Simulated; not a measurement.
# VS₂: crystal structure

VS₂ in the hexagonal space group P6₃/mmc; a = 3.122 Å and c = 11.864 Å. The picture shows the structure after relaxing cell and atoms with PBEsol.

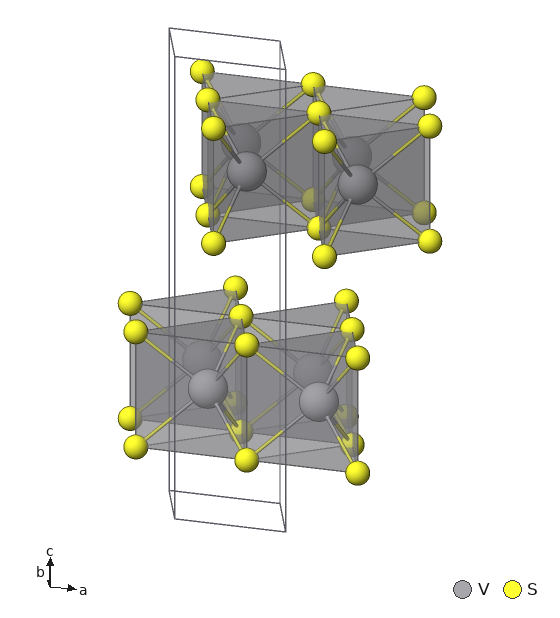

The V atoms sit inside the shaded polyhedra. The frame is the conventional cell. Atoms beyond the cell are drawn where they complete the neighbours of those inside.

Around each V lie six S, at the corners of a trigonal prism, 2.33 Å away. The VS₆ trigonal prisms share edges with one another. Each S is bound to three V. The bonds drawn link the atoms into layers; none run from one layer to the next.

The conventional cell holds 2 formula units in 100.1 Å³, which makes a density of 3.82 g/cm³. Whether VS₂ takes this structure at room conditions isn't tested here.

Run time: 40 s on 4 threads of Arm Neoverse V1, shared host (cell relaxation, PBEsol, spin-polarised, VS2, 6 atoms, k-mesh 14×14×3, cutoff 420 eV).
